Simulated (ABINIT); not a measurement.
## How the form of the self-energy moves the gap of CaS (Oldhamite)

How much does the gap of CaS (Oldhamite) depend on the approximation to the self-energy?

Method: PBE and many-body steps on it, plane waves, in ABINIT 10.8.3.

The database entry behind the starting cell differs from later determinations by our own check (0.1 to 0.3 % short, probably kX units), so it need not match the best structure at ambient conditions.

## 1. The starting structure

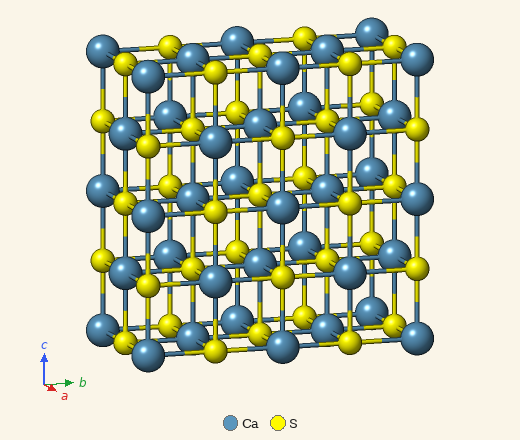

The starting structure, seen slightly off an axis (calcium blue, sulfur yellow). 1×2×2 cells are drawn. This picture shows the conventional cell, with its axes. Some periodic images of atoms are drawn too.

Coordinates:

```cif
data_structure
_symmetry_space_group_name_H-M 'P 1'
_symmetry_Int_Tables_number 1
_cell_length_a 4.0206
_cell_length_b 4.0206
_cell_length_c 4.0206
_cell_angle_alpha 60.000
_cell_angle_beta 60.000
_cell_angle_gamma 60.000
_cell_volume 45.96
loop_
_atom_site_label
_atom_site_type_symbol
_atom_site_fract_x
_atom_site_fract_y
_atom_site_fract_z
_atom_site_occupancy
Ca1 Ca 0.00000 0.00000 0.00000 1
S2 S 0.50000 0.50000 0.50000 1
```

The cell and positions come from the Crystallography Open Database and are kept as given unless a step says otherwise.

## 2. Empty states on the mesh, 6×6×6 mesh, 207 bands

This step: ABINIT 10.8.3; DFT, PBE, plane waves, norm-conserving pseudopotentials.

The sums over transitions need many empty states on a uniform mesh; this step solves for them.

Input file run.abi:

```
acell 3*1.0 Angstrom
rprim 
  -0.000000000000 2.843000000000 2.843000000000
  2.843000000000 -0.000000000000 2.843000000000
  2.843000000000 2.843000000000 -0.000000000000
ntypat 2
znucl 20 16
natom 2
typat 1 2
xred 
  0.000000000000 0.000000000000 0.000000000000
  0.500000000000 0.500000000000 0.500000000000
pp_dirpath "pseudos"
pseudos "Ca.upf, S.upf"
ecut 28
ngkpt 6 6 6
nshiftk 1
shiftk 0 0 0
kptopt 1
chksymbreak 0
irdden 1
istwfk *1
nband 207
prtvol 0
optdriver 6
gwr_task "HDIAGO"
paral_kgb 0
occopt 1
indata_prefix "in"
outdata_prefix "out"
tmpdata_prefix "tmp"
```

Launch:

```sh
$ OMP_NUM_THREADS=1 mpirun -n 4 abinit run.abi > log
```

Log:

```text
.Version 10.8.3 of ABINIT. v10.8.2 released Aug 2026.

 Symmetries : space group Fm -3 m (#225); Bravais cF (face-center cubic)
[... echo of the input left out ...]
== DATASET  1 ==================================================================
-   mpi_nproc: 4, omp_nthreads: 1 (-1 if OMP is not activated)

--- !DatasetInfo
iteration_state: {dtset: 1, }
dimensions: {natom: 2, nkpt: 16, mband: 207, nsppol: 1, nspinor: 1, nspden: 1, mpw: 2210, }
cutoff_energies: {ecut:  28.0, pawecutdg:  -1.0, }
[...]
Indirect band gap semiconductor
 Fundamental gap:     2.353 (eV)
   VBM:     4.216 (eV) at k: [ 0.0000E+00,  0.0000E+00,  0.0000E+00]
   CBM:     6.569 (eV) at k: [ 5.0000E-01,  5.0000E-01,  0.0000E+00]
 Direct gap:         3.162 (eV) at k: [ 5.0000E-01,  5.0000E-01,  0.0000E+00]

== END DATASET(S) ==============================================================
================================================================================

 -outvars: echo values of variables after computation  --------
           etotal      0.0000000000E+00
            nband         207
             nkpt          16
          spgroup         225
 [... the other variables as echoed above ...]

 Calculation completed.
```

Elapsed: 43 s, on 4 MPI ranks of Arm Neoverse V1, shared host; peak memory 1.3 GiB; 2.9 min of CPU time.

Numbers from this step:

- gap: 2.353 eV
- k of the valence top: 0, 0, 0
- k of the conduction bottom: 0.5, 0.5, 0
- least direct gap: 3.162 eV
- k points computed: 16
- lowest point of the top converged band, above the valence top: 136.4344 eV

On this mesh the gap is 2.353 eV.

The density comes from a self-consistent run that is not shown.

## 3. Screening, 6×6×6 mesh, 199 bands, screening to 228.6 eV

The RPA dielectric matrix is built and inverted for each q.

This step: RPA screening on PBE, plane waves, norm-conserving pseudopotentials.

Changes to run.abi since step 2:

```diff
@@ -20,10 +20,11 @@
 chksymbreak 0
-irdden 1
 istwfk *1
-nband 207
-prtvol 0
-optdriver 6
-gwr_task "HDIAGO"
-paral_kgb 0
 occopt 1
+irdwfk 1
+optdriver 3
+nband 199
+ecuteps 8.4
+inclvkb 2
+awtr 1
+symchi 1
 indata_prefix "in"
```

Log:

```text
.Version 10.8.3 of ABINIT. v10.8.2 released Aug 2026.

 Symmetries : space group Fm -3 m (#225); Bravais cF (face-center cubic)
[... echo of the input left out ...]
== DATASET  1 ==================================================================
-   mpi_nproc: 4, omp_nthreads: 1 (-1 if OMP is not activated)

--- !DatasetInfo
iteration_state: {dtset: 1, }
dimensions: {natom: 2, nkpt: 16, mband: 199, nsppol: 1, nspinor: 1, nspden: 1, mpw: 2210, }
cutoff_energies: {ecut:  28.0, pawecutdg:  -1.0, }
electrons: {nelect:   1.60000000E+01, charge:   0.00000000E+00, occopt:   1.00000000E+00, tsmear:   1.00000000E-02, }

 SCREENING: Calculation of the susceptibility and dielectric matrices

 Based on a program developped by R.W. Godby, V. Olevano, G. Onida, and L. Reining.
 Incorporated in ABINIT by V. Olevano, G.-M. Rignanese, and M. Torrent.
.Using double precision arithmetic ; gwpc =  8

[... cell and pseudopotentials left out ...]
--------------------------------------------------------------------------------

 ==== K-mesh for the wavefunctions ====
 Number of points in the irreducible wedge :    16
[... list of points left out ...]
 Together with 48 symmetry operations and time-reversal symmetry
 yields   216 points in the full Brillouin Zone.

 ==== Q-mesh for the screening function ====
 Number of points in the irreducible wedge :    16
[... list of points left out ...]
 Together with 48 symmetry operations and time-reversal symmetry
 yields   216 points in the full Brillouin Zone.

 setmesh: FFT mesh size selected  =    27x   27x   27
          total number of points  =        19683

 vcoul_init : cutoff-mode = AUXILIARY_FUNCTION
 q-points for optical limit:   1
     1)      0.000010    0.000020    0.000030

- screening: taking advantage of time-reversal symmetry
- Maximum band index for partially occupied states nbvw = 8
- Remaining bands to be divided among processors   nbcw = 191
- Number of bands treated by each node ~47

 Number of electrons calculated from density =   16.0000; Expected =   16.0000
 average of density, n =  0.051590
 r_s =    1.6664
 omega_plasma =   21.9097 [eV]

 calculating chi0 at frequencies [eV] :
  1    0.000000E+00    0.000000E+00
  2    0.000000E+00    2.190973E+01

--------------------------------------------------------------------------------
  q-point number  1        q = ( 0.000000, 0.000000, 0.000000) [r.l.u.]
--------------------------------------------------------------------------------
[... chi0 elements left out ...]
 For q-point:  0.000010 0.000020 0.000030
  dielectric constant =   4.7054
  dielectric constant without local fields =   5.5360

  Average fulfillment of the sum rule on Im[epsilon] for q-point    1 :     82.76  [%]
[... wings left out ...]
  q-point number  2        q = ( 0.166667, 0.000000, 0.000000) [r.l.u.]
--------------------------------------------------------------------------------
[... chi0 elements left out ...]
  Average fulfillment of the sum rule on Im[epsilon] for q-point    2 :     85.94  [%]

 [... 14 further q-points ...]
```

The job ended after 5.3 min (4 MPI ranks; peak memory 1.7 GiB; 21 min of CPU time).

Numbers from this step:

| Item | Value |
| --- | --- |
| ε∞ with local fields, on this mesh, along the program's q direction | 4.705 |
| the same without local fields | 5.536 |
| plasma frequency | 21.91 eV |
| plane waves in the screening matrix | 339 |

Local fields lower ε∞ by 15 %.

## 4. G0W0, Godby-Needs plasmon pole

The self-energy is evaluated for the states that the input lists, and the levels follow from it, in one-shot runs by the linearised quasiparticle equation.

This step: G0W0 on PBE, plane waves, norm-conserving pseudopotentials.

Changes to run.abi since step 3:

```diff
@@ -23,8 +23,17 @@
 irdwfk 1
-optdriver 3
+optdriver 4
 nband 199
+gwcalctyp 0
+ecutsigx 28
+symsigma 1
+nkptgw 2
+kptgw 
+  0.0000000000 0.0000000000 0.0000000000
+  0.5000000000 0.5000000000 0.0000000000
+bdgw 
+  6 11
+  7 10
 ecuteps 8.4
-inclvkb 2
-awtr 1
-symchi 1
+irdscr 1
+ppmodel 1
 indata_prefix "in"
```

Log:

```text
.Version 10.8.3 of ABINIT. v10.8.2 released Aug 2026.

 Symmetries : space group Fm -3 m (#225); Bravais cF (face-center cubic)
[... echo of the input left out ...]
== DATASET  1 ==================================================================
-   mpi_nproc: 4, omp_nthreads: 1 (-1 if OMP is not activated)

--- !DatasetInfo
iteration_state: {dtset: 1, }
dimensions: {natom: 2, nkpt: 16, mband: 199, nsppol: 1, nspinor: 1, nspden: 1, mpw: 2210, }
cutoff_energies: {ecut:  28.0, pawecutdg:  -1.0, }
electrons: {nelect:   1.60000000E+01, charge:   0.00000000E+00, occopt:   1.00000000E+00, tsmear:   1.00000000E-02, }

 SIGMA: Calculation of the GW corrections

 Based on a program developped by R.W. Godby, V. Olevano, G. Onida, and L. Reining.
 Incorporated in ABINIT by V. Olevano, G.-M. Rignanese, and M. Torrent.
.Using double precision arithmetic ; gwpc =  8

[... cell and pseudopotentials left out ...]
--------------------------------------------------------------------------------

 ==== K-mesh for the wavefunctions ====
 Number of points in the irreducible wedge :    16
[... list of points left out ...]
 Together with 48 symmetry operations and time-reversal symmetry
 yields   216 points in the full Brillouin Zone.

 ==== Q-mesh for screening function ====
 Number of points in the irreducible wedge :    16
[... list of points left out ...]
 Together with 48 symmetry operations and time-reversal symmetry
 yields   216 points in the full Brillouin Zone.

 vcoul_init : cutoff-mode = AUXILIARY_FUNCTION
 q-points for optical limit:   1
     1)      0.000010    0.000020    0.000030
 setmesh: FFT mesh size selected  =    40x   40x   40
          total number of points  =        64000

 Number of electrons calculated from density =   16.0000; Expected =   16.0000
 average of density, n =  0.051590
 r_s =    1.6664
 omega_plasma =   21.9097 [eV]

 === KS Band Gaps ===
  >>>> For spin  1
   Minimum direct gap =   3.1624 [eV], located at k-point      :   0.5000  0.5000  0.0000
   Fundamental gap    =   2.3533 [eV], Top of valence bands at :   0.0000  0.0000  0.0000
                                       Bottom of conduction at :   0.5000  0.5000  0.0000
 SIGMA fundamental parameters:
 PLASMON POLE MODEL  1
 number of plane-waves for SigmaX                 2133
 number of plane-waves for SigmaC and W            339
 number of plane-waves for wavefunctions          2133
 number of bands                                   199
 number of independent spin polarizations            1
 number of spinorial components                      1
 number of k-points in IBZ                          16
 number of q-points in IBZ                          16
 number of symmetry operations                      48
 number of k-points in BZ                          216
 number of q-points in BZ                          216
 number of frequencies for dSigma/dE                 9
 frequency step for dSigma/dE [eV]                0.25
 number of omega for Sigma on real axis              0
 max omega for Sigma on real axis  [eV]           0.00
 zcut for avoiding poles [eV]                     0.10

 EPSILON^-1 parameters (SCR file):
 dimension of the eps^-1 matrix on file            339
 dimension of the eps^-1 matrix used               339
 number of plane-waves for wavefunctions          2133
 number of bands                                   199
 number of q-points in IBZ                          16
 number of frequencies                               2
 number of real frequencies                          1
 number of imag frequencies                          1

 matrix elements of self-energy operator (all in [eV])

 Perturbative Calculation

--- !SelfEnergy_ee
iteration_state: {dtset: 1, }
kpoint     : [   0.000,    0.000,    0.000, ]
spin       : 1
KS_gap     :    4.163
QP_gap     :    6.575
Delta_QP_KS:    2.412
data: !SigmaeeData |
     Band     E0 <VxcDFT>   SigX SigC(E0)      Z dSigC/dE  Sig(E)    E-E0       E
        6   4.216 -13.121 -16.165   1.508   0.782  -0.279 -14.322  -1.201   3.015
        7   4.216 -13.121 -16.165   1.508   0.782  -0.279 -14.322  -1.201   3.015
        8   4.216 -13.121 -16.165   1.508   0.782  -0.279 -14.322  -1.201   3.015
        9   8.379 -12.202  -6.230  -4.474   0.809  -0.236 -10.991   1.212   9.590
       10   8.379 -12.202  -6.230  -4.474   0.809  -0.236 -10.991   1.212   9.590
       11   8.379 -12.202  -6.230  -4.474   0.809  -0.236 -10.991   1.212   9.590

--- !SelfEnergy_ee
iteration_state: {dtset: 1, }
kpoint     : [   0.500,    0.500,    0.000, ]
spin       : 1
KS_gap     :    3.162
QP_gap     :    5.179
Delta_QP_KS:    2.017
data: !SigmaeeData |
     Band     E0 <VxcDFT>   SigX SigC(E0)      Z dSigC/dE  Sig(E)    E-E0       E
        7   3.407 -12.647 -16.072   1.776   0.780  -0.283 -13.932  -1.286   2.121
        8   3.407 -12.647 -16.072   1.776   0.780  -0.283 -13.932  -1.286   2.121
        9   6.569 -10.205  -5.492  -3.820   0.819  -0.221  -9.474   0.731   7.300
       10   9.816 -15.060  -8.148  -4.760   0.801  -0.249 -13.336   1.723  11.539

== END DATASET(S) ==============================================================
================================================================================

 -outvars: echo values of variables after computation  --------
           etotal      0.0000000000E+00
            nband         199
             nkpt          16
          spgroup         225
 [... the other variables as echoed above ...]

 Calculation completed.
```

The job ended after 61 s (4 MPI ranks; peak memory 1.9 GiB).

This step gave:

* G0W0 gap on the points computed: 4.285 eV
* starting gap on the mesh: 2.353 eV
* k of the valence top: 0, 0, 0
* k of the conduction bottom: 0.5, 0.5, 0
* Z at the valence top: 0.782
* Z at the conduction bottom: 0.819
* least direct G0W0 gap on the computed points: 5.179 eV

The gap on the mesh goes from 2.35 eV to 4.29 eV, a correction of +1.93 eV.

## 5. G0W0, Hybertsen-Louie plasmon pole

Changes to run.abi since step 4:

```diff
@@ -37,3 +37,3 @@
 irdscr 1
-ppmodel 1
+ppmodel 2
 indata_prefix "in"
```

Log:

```text
.Version 10.8.3 of ABINIT. v10.8.2 released Aug 2026.

 Symmetries : space group Fm -3 m (#225); Bravais cF (face-center cubic)
[... echo of the input left out ...]
== DATASET  1 ==================================================================
-   mpi_nproc: 4, omp_nthreads: 1 (-1 if OMP is not activated)

--- !DatasetInfo
iteration_state: {dtset: 1, }
dimensions: {natom: 2, nkpt: 16, mband: 199, nsppol: 1, nspinor: 1, nspden: 1, mpw: 2210, }
cutoff_energies: {ecut:  28.0, pawecutdg:  -1.0, }
electrons: {nelect:   1.60000000E+01, charge:   0.00000000E+00, occopt:   1.00000000E+00, tsmear:   1.00000000E-02, }

 SIGMA: Calculation of the GW corrections

 Based on a program developped by R.W. Godby, V. Olevano, G. Onida, and L. Reining.
 Incorporated in ABINIT by V. Olevano, G.-M. Rignanese, and M. Torrent.
.Using double precision arithmetic ; gwpc =  8

[... cell and pseudopotentials left out ...]
--------------------------------------------------------------------------------

 ==== K-mesh for the wavefunctions ====
 Number of points in the irreducible wedge :    16
[... list of points left out ...]
 Together with 48 symmetry operations and time-reversal symmetry
 yields   216 points in the full Brillouin Zone.

 ==== Q-mesh for screening function ====
 Number of points in the irreducible wedge :    16
[... list of points left out ...]
 Together with 48 symmetry operations and time-reversal symmetry
 yields   216 points in the full Brillouin Zone.

 vcoul_init : cutoff-mode = AUXILIARY_FUNCTION
 q-points for optical limit:   1
     1)      0.000010    0.000020    0.000030
 setmesh: FFT mesh size selected  =    40x   40x   40
          total number of points  =        64000

 Number of electrons calculated from density =   16.0000; Expected =   16.0000
[...]
number of omega for Sigma on real axis              0
 max omega for Sigma on real axis  [eV]           0.00
 zcut for avoiding poles [eV]                     0.10

 EPSILON^-1 parameters (SCR file):
 dimension of the eps^-1 matrix on file            339
 dimension of the eps^-1 matrix used               339
 number of plane-waves for wavefunctions          2133
 number of bands                                   199
 number of q-points in IBZ                          16
 number of frequencies                               2
 number of real frequencies                          1
 number of imag frequencies                          1

 matrix elements of self-energy operator (all in [eV])

 Perturbative Calculation

--- !SelfEnergy_ee
iteration_state: {dtset: 1, }
kpoint     : [   0.000,    0.000,    0.000, ]
spin       : 1
KS_gap     :    4.163
QP_gap     :    6.638
Delta_QP_KS:    2.475
data: !SigmaeeData |
     Band     E0 <VxcDFT>   SigX SigC(E0)      Z dSigC/dE  Sig(E)    E-E0       E
        6   4.216 -13.121 -16.165   1.135   0.833  -0.201 -14.710  -1.589   2.627
        7   4.216 -13.121 -16.165   1.135   0.833  -0.201 -14.710  -1.589   2.627
        8   4.216 -13.121 -16.165   1.135   0.833  -0.201 -14.710  -1.589   2.627
[...]
--- !SelfEnergy_ee
iteration_state: {dtset: 1, }
kpoint     : [   0.500,    0.500,    0.000, ]
spin       : 1
KS_gap     :    3.162
QP_gap     :    5.236
Delta_QP_KS:    2.074
data: !SigmaeeData |
     Band     E0 <VxcDFT>   SigX SigC(E0)      Z dSigC/dE  Sig(E)    E-E0       E
[...]
9   6.569 -10.205  -5.492  -4.251   0.852  -0.174  -9.812   0.393   6.963
       10   9.816 -15.060  -8.148  -5.246   0.834  -0.198 -13.670   1.390  11.206

== END DATASET(S) ==============================================================
================================================================================

 -outvars: echo values of variables after computation  --------
           etotal      0.0000000000E+00
            nband         199
             nkpt          16
          spgroup         225
 [... the other variables as echoed above ...]

 Calculation completed.
```

It took 59 s on 4 MPI ranks; peak memory 1.8 GiB.

Numbers from this step:

- G0W0 gap on the points computed: 4.336 eV
- starting gap on the mesh: 2.353 eV
- k of the valence top: 0, 0, 0
- k of the conduction bottom: 0.5, 0.5, 0
- Z at the valence top: 0.833
- Z at the conduction bottom: 0.852
- least direct G0W0 gap on the computed points: 5.237 eV

Against G0W0 in ABINIT (6×6×6 mesh, 199 bands, screening to 228.6 eV, Godby-Needs plasmon pole), the gap moves by +0.051 eV.

## 6. G0W0, von der Linden-Horsch plasmon pole

Changes to run.abi since step 5:

```diff
@@ -37,3 +37,3 @@
 irdscr 1
-ppmodel 2
+ppmodel 3
 indata_prefix "in"
```

Log:

```text
.Version 10.8.3 of ABINIT. v10.8.2 released Aug 2026.

 Symmetries : space group Fm -3 m (#225); Bravais cF (face-center cubic)
[... echo of the input left out ...]
== DATASET  1 ==================================================================
-   mpi_nproc: 4, omp_nthreads: 1 (-1 if OMP is not activated)

--- !DatasetInfo
iteration_state: {dtset: 1, }
dimensions: {natom: 2, nkpt: 16, mband: 199, nsppol: 1, nspinor: 1, nspden: 1, mpw: 2210, }
cutoff_energies: {ecut:  28.0, pawecutdg:  -1.0, }
[...]
Band     E0 <VxcDFT>   SigX SigC(E0)      Z dSigC/dE  Sig(E)    E-E0       E
[...]
9   6.569 -10.205  -5.492  -4.298   0.870  -0.149  -9.844   0.361   6.930
       10   9.816 -15.060  -8.148  -5.108   0.855  -0.169 -13.517   1.543  11.359

== END DATASET(S) ==============================================================
================================================================================

 -outvars: echo values of variables after computation  --------
           etotal      0.0000000000E+00
            nband         199
             nkpt          16
          spgroup         225
 [... the other variables as echoed above ...]

 Calculation completed.
```

Run time: 24 s. Hardware: 4 MPI ranks; peak memory 1.7 GiB; 96 s of CPU time.

Numbers from this step:

```yaml
g0w0_gap_on_the_points_computed: 4.451 eV
starting_gap_on_the_mesh: 2.353 eV
k_of_the_valence_top: 0, 0, 0
k_of_the_conduction_bottom: 0.5, 0.5, 0
least_direct_g0w0_gap_on_the_computed_points: 5.378 eV
```

Against G0W0 in ABINIT (6×6×6 mesh, 199 bands, screening to 228.6 eV, Godby-Needs plasmon pole), the gap moves by +0.166 eV.

(Continued in part 2 of 2.)

[Paths, hosts, dates, memory and timing lines, banners, echoed tables and standing remarks are left out of the program output.]

[Logs are printed without paths, hosts, clocks, repeated set-up lines and the standing remarks that a program may print on its own settings, such as how far it seeks lower states.]

[Runs of the session that timed out or met a known fault of the program may be left out.]

[Hosts, paths, dates, database ids (printed as entryN), source tags and the programs' standing remarks are cut or masked in the printed files.]

[G0W0 gaps are taken among the corrected bands and points alone; a level outside them can change the order at an edge.]

[Where the unnamed code stands beside ABINIT at settings called matched, ABINIT's density can come from a denser mesh and the files from another edition; pairs whose starting gaps differed by over 0.03 eV were left out, so agreement reads better than it is.]
